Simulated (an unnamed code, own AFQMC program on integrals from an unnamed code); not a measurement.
# WSiH2 (septet): quantum Monte Carlo beside coupled cluster at distance W1–Si2 = 2.515 Å, def2-SVP, part 2 of 2

unnamed code, Gaussian basis, and an in-house AFQMC program on its integrals; all values are calculated; def2-SVP, frozen cores. The steps go on from the part before.

### 8 wB97M-V (unrestricted)

in.yaml reads:

```yaml
crystal:
  periodic: [false, false, false]
  atoms:
    - {symbol: W, position_ang: [0.000000, 0.000000, 0.361868]}
    - {symbol: Si, position_ang: [0.000000, 0.000000, -2.153135]}
    - {symbol: H, position_ang: [0.000000, -1.223003, -3.003086]}
    - {symbol: H, position_ang: [0.000000, 1.223003, -3.003086]}
basis:
  gaussian: {orbitals: def2-SVP}
magnetization: {spin_polarized: true, initial_magnetization: 6}
hamiltonian: {xc: {name: wB97M-V}}
output: {orbitals: {seedname: orbitals}}
```

Launch:

```bash
dft run in.yaml --threads 1 --pin off --events-out ev --progress --plain --max-ram 8192MiB --backend cpu
```

Standard output (excerpt; [...] marks lines left out):

```text
Functional definition: wB97M-V
  name "wB97M-V"
  cite "Mardirossian & Head-Gordon, J. Chem. Phys. 144, 214110 (2016) doi:10.1063/1.4952647"
  cite "Becke, J. Chem. Phys. 107, 8554 (1997) doi:10.1063/1.475007"
  cite "Vydrov & Van Voorhis, J. Chem. Phys. 133, 244103 (2010) doi:10.1063/1.3521275"
  # Of w^i u^j: cxij and so on, Table III.
[...]
  gx(w, u) = 1 - cx + cx01*u + cx10*w
  gss(w, u) = css00 + css04*u^4 + css10*w + css20*w^2 + css43*w^4*u^3
  gos(w, u) = cos00 + cos10*w + (cos20 + cos21*u)*w^2 + (cos60 + cos61*u)*w^6
[...]
      + integral(e_c_pw_mod_opposite_spin*gos(b97_w_opposite, b97_u_opposite)) + vv10(b, c)
587 factors; integrals over basis functions are off by at most 1.2e-3 eV
188 factors; integrals over basis functions are off by at most 6.2e-4 eV
[...]
mean field -9724.60520283 eV, -357.3726496300 hartree, gradient 1.9e-5 eV, S^2 12.009596; 2 other end points of the search recorded, 0 dependent functions left out
reference -9724.60524250 eV, -357.3726510877 hartree; 18, 12 occupied and 42, 48 virtual orbitals, 587 factors
Total energy: -9724.60524250 eV, -357.3726510877 hartree
```

Wall time 15 s (1 thread of AMD EPYC 7R13 (Zen 3), shared host); peak memory 1.6 GiB.

From the report: ⟨S²⟩ of the determinant 12.010 (pure septet: 12.00).

### 9 B2PLYP (unrestricted)

Changes to in.yaml since step 8:

```diff
@@ -10,3 +10,3 @@
 magnetization: {spin_polarized: true, initial_magnetization: 6}
-hamiltonian: {xc: {name: wB97M-V}}
-output: {orbitals: {seedname: orbitals}}
+hamiltonian: {xc: {name: B2PLYP}}
+correlation: {electrons: outside_noble_gas}
```

The command is unchanged.

Standard output (excerpt; [...] marks lines left out):

```text
Functional definition: B2PLYP
  name "B2PLYP"
  cite "Grimme, J. Chem. Phys. 124, 034108 (2006) doi:10.1063/1.2148954"
  cite "Becke, Phys. Rev. A 38, 3098 (1988) doi:10.1103/PhysRevA.38.3098"
  cite "Lee, Yang & Parr, Phys. Rev. B 37, 785 (1988) doi:10.1103/PhysRevB.37.785"
[...]
587 factors; integrals over basis functions are off by at most 1.2e-3 eV
[...]
mean field -9717.18282830 eV, -357.0998823969 hartree, gradient 1.6e-6 eV, S^2 12.013051; 2 other end points of the search recorded, 0 dependent functions left out
9 core orbitals not correlated: weight in the atoms' cores, before any rotation towards them, 1.000 or more for the frozen orbitals, at most 0.000 for the correlated occupied ones
reference -9717.18296274 eV, -357.0998873376 hartree; 9, 3 occupied and 42, 48 virtual orbitals, 587 factors
second order -5.55816397 eV of doubles, -0.00000000 eV of singles
Total energy: -9718.68366701 eV, -357.1550372024 hartree
```

Run time: 3.3 s. Hardware: 1 thread of AMD EPYC 7R13 (Zen 3), shared host; peak memory 1.6 GiB.

From the report: ⟨S²⟩ of the determinant 12.013 (pure septet: 12.00).

### 10 Phaseless AFQMC, CISD trial on UHF

It reads the integrals that the CCSD(T) run on this determinant wrote.

Launch:

```bash
afqmc ham --method phaseless --trial cisd --walkers 4000 --populations 20 --least-time 60 --time-step 0.005 --steps-per-block 50 --equilibration-blocks 40 --max-blocks 4000 --target-error 0.00021 --factor-cut 1e-05 --start spin_pure --seed 9387 --release-times 0.24,0.6,1.2,2,3,4.2 --release-step 0.04 --release-every 3 --taylor-order 6
```

Standard output:

```text
orbitals 51  electrons 9 3  factors 414 of 587
reference energy -356.30484931 Eh
CCSD correlation -0.18969388 Eh in 15 cycles, weight of the determinant in the CISD state 0.8770
energy of the start -356.494065 Eh
 block  time / (1/Eh)  mean weight  energy / Eh
     1     0.250  0.9999  -356.491653
     2     0.500  1.0002  -356.492504
     3     0.750  1.0001  -356.494103
     4     1.000  0.9998  -356.495617
     5     1.250  0.9999  -356.496568
     6     1.500  1.0001  -356.497518
     7     1.750  0.9998  -356.498285
     8     2.000  1.0000  -356.498960
     9     2.250  0.9995  -356.499255
    10     2.500  1.0002  -356.499700
    11     2.750  1.0001  -356.499862
    13     3.250  1.0002  -356.500445
    15     3.750  1.0001  -356.500237
    17     4.250  1.0002  -356.500292
    19     4.750  0.9999  -356.501007
    21     5.250  1.0002  -356.500714
    23     5.750  1.0000  -356.501185
    25     6.250  0.9998  -356.501008
    27     6.750  1.0000  -356.500487
    29     7.250  0.9999  -356.501220
    31     7.750  1.0000  -356.501279
    33     8.250  0.9997  -356.501068
    35     8.750  1.0000  -356.501104
    37     9.250  1.0002  -356.501183
    39     9.750  0.9997  -356.501182
    41    10.250  1.0001  -356.500680
    43    10.750  1.0000  -356.500639
    45    11.250  0.9999  -356.501396
    47    11.750  1.0002  -356.501335
    49    12.250  1.0001  -356.501065
    51    12.750  0.9999  -356.501161
    53    13.250  1.0001  -356.501401
    55    13.750  0.9998  -356.501785
    57    14.250  0.9999  -356.501316
    59    14.750  1.0002  -356.501503
    61    15.250  0.9998  -356.501533
    63    15.750  0.9997  -356.501540
    65    16.250  1.0000  -356.501199
    67    16.750  1.0001  -356.500764
    69    17.250  1.0001  -356.500908
    71    17.750  1.0002  -356.500248
    73    18.250  0.9997  -356.501177
    75    18.750  0.9998  -356.500864
    77    19.250  0.9997  -356.500530
    79    19.750  1.0001  -356.500821
    81    20.250  1.0001  -356.500032
    83    20.750  0.9999  -356.501221
    85    21.250  0.9998  -356.500274
    87    21.750  0.9999  -356.500193
    89    22.250  0.9998  -356.500860
error from the spread of 20 populations
released: time / (1/Eh)  energy / Eh  error  mean overlap
  0.24  -356.501237  0.000087  0.9994
  0.60  -356.501233  0.000210  0.9996
  1.20  -356.501660  0.000096  0.9941
  2.00  -356.501790  0.000068  0.9937
  3.00  -356.501747  0.000117  0.9900
  4.20  -356.501873  0.000182  0.9861
energy -356.500853 +/- 0.000140 Eh
```

Hardware: 1 × NVIDIA H100 80GB HBM3 with 2 threads of AMD EPYC 7R13 (Zen 3), shared host.

Energy -9700.8824 ± 0.0038 eV. Caveats: constraint bias not in the error.

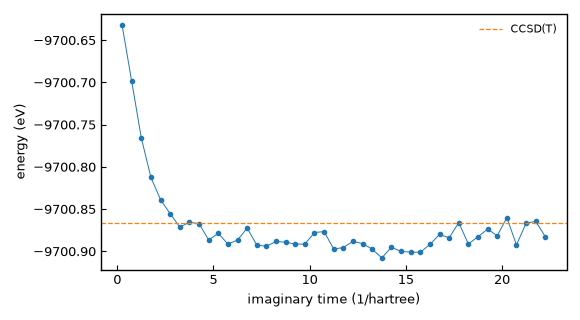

Block energies along the walk.

### 11 Phaseless AFQMC, single-determinant trial on UHF

It reads the integrals that the CCSD(T) run on this determinant wrote.

Launch:

```bash
afqmc ham --method phaseless --trial hf --walkers 4000 --populations 20 --least-time 40 --time-step 0.005 --steps-per-block 20 --equilibration-blocks 160 --max-blocks 4000 --target-error 0.0010500000000000002 --factor-cut 1e-05 --start spin_pure --seed 8061 --taylor-order 6
```

Standard output:

```text
orbitals 51  electrons 9 3  factors 414 of 587
reference energy -356.30484931 Eh
CCSD correlation -0.18969388 Eh in 15 cycles, weight of the determinant in the CISD state 0.8770
energy of the start -356.305250 Eh
 block  time / (1/Eh)  mean weight  energy / Eh
     1     0.100  1.0006  -356.338022
     2     0.200  1.0010  -356.363509
     3     0.300  1.0011  -356.384739
     4     0.400  1.0010  -356.402290
     5     0.500  1.0008  -356.415204
     6     0.600  1.0010  -356.425397
     7     0.700  1.0006  -356.435366
     8     0.800  1.0007  -356.443390
     9     0.900  1.0001  -356.450123
    10     1.000  1.0002  -356.455696
    13     1.300  1.0007  -356.472695
    19     1.900  1.0000  -356.484503
    25     2.500  1.0001  -356.489942
    31     3.100  1.0001  -356.493005
    37     3.700  0.9999  -356.497354
    43     4.300  0.9999  -356.497452
    49     4.900  1.0002  -356.495803
    55     5.500  0.9999  -356.498112
    61     6.100  1.0000  -356.502590
    67     6.700  0.9998  -356.499986
    73     7.300  1.0005  -356.502502
    79     7.900  1.0003  -356.500991
    85     8.500  0.9999  -356.499385
    91     9.100  1.0003  -356.501080
    97     9.700  0.9999  -356.502719
   103    10.300  1.0000  -356.501907
   109    10.900  1.0000  -356.498160
   115    11.500  1.0002  -356.497925
   121    12.100  1.0001  -356.498844
   127    12.700  1.0001  -356.498644
   133    13.300  1.0000  -356.497603
   139    13.900  1.0001  -356.503007
   145    14.500  0.9999  -356.500986
   151    15.100  0.9999  -356.499761
   157    15.700  0.9999  -356.501024
   163    16.300  0.9997  -356.500123
   169    16.900  1.0000  -356.497795
   175    17.500  1.0001  -356.494169
   181    18.100  1.0001  -356.500662
   187    18.700  1.0000  -356.500634
   193    19.300  0.9999  -356.498544
   199    19.900  1.0000  -356.498299
   205    20.500  0.9998  -356.500324
   211    21.100  0.9998  -356.499096
   217    21.700  1.0000  -356.499055
   223    22.300  1.0001  -356.500563
   229    22.900  1.0000  -356.500399
   235    23.500  1.0000  -356.500209
error from the spread of 20 populations
energy -356.499410 +/- 0.000588 Eh
```

Hardware: 1 × NVIDIA H100 80GB HBM3 with 2 threads of AMD EPYC 7R13 (Zen 3), shared host.

Energy -9700.8431 ± 0.0160 eV. Caveats: constraint bias not in the error.

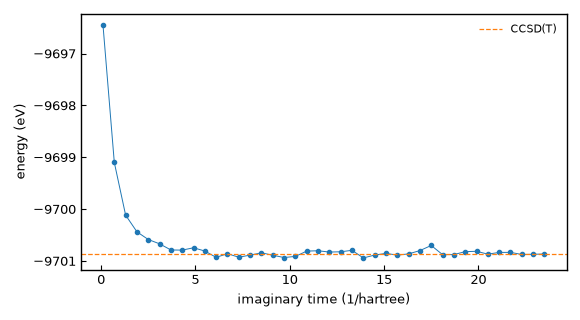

Block energies along the walk.

### 12 AFQMC on the ladder

On the UHF determinant, counted from CCSDT(Q) (a yardstick, not exact):

```csv
level,energy (eV),from CCSDT(Q) (kcal/mol),statistical error (kcal/mol)
HF,-9695.5489,+123.64,
MP2,-9699.8708,+23.97,
CCSD,-9700.7107,+4.60,
CCSD(T),-9700.8669,+1.00,
CCSDT(Q),-9700.9104,0.00,
"Phaseless AFQMC, CISD trial, step 0.005, 4000 walkers",-9700.8824,+0.64,0.09
"Phaseless AFQMC, single-determinant trial, step 0.005, 4000 walkers",-9700.8431,+1.55,0.37
```

The functionals' totals stand on their own zeros and serve differences with other points: PBE -9724.905 eV; r2SCAN -9728.636 eV; PBE0 -9724.625 eV; B3LYP -9729.123 eV; wB97M-V -9724.605 eV; B2PLYP -9718.684 eV.

### 13 Summary of results

The summary covers parts 1 to 2.

| quantity | value |
| --- | --- |
| CCSD(T) on UHF from CCSDT(Q) | +1.00 kcal/mol |
| Phaseless AFQMC, CISD trial on UHF from CCSDT(Q) | +0.64 ± 0.09 kcal/mol |
| Phaseless AFQMC, single-determinant trial on UHF from CCSDT(Q) | +1.55 ± 0.37 kcal/mol |

On UHF the phaseless walk with the CISD trial lies +0.64 kcal/mol from CCSDT(Q), 7 times its error bar. Error bars are statistical and leave out the constraint, the time step and what remains of the start. W carries a core potential, and spin-orbit coupling is left out.
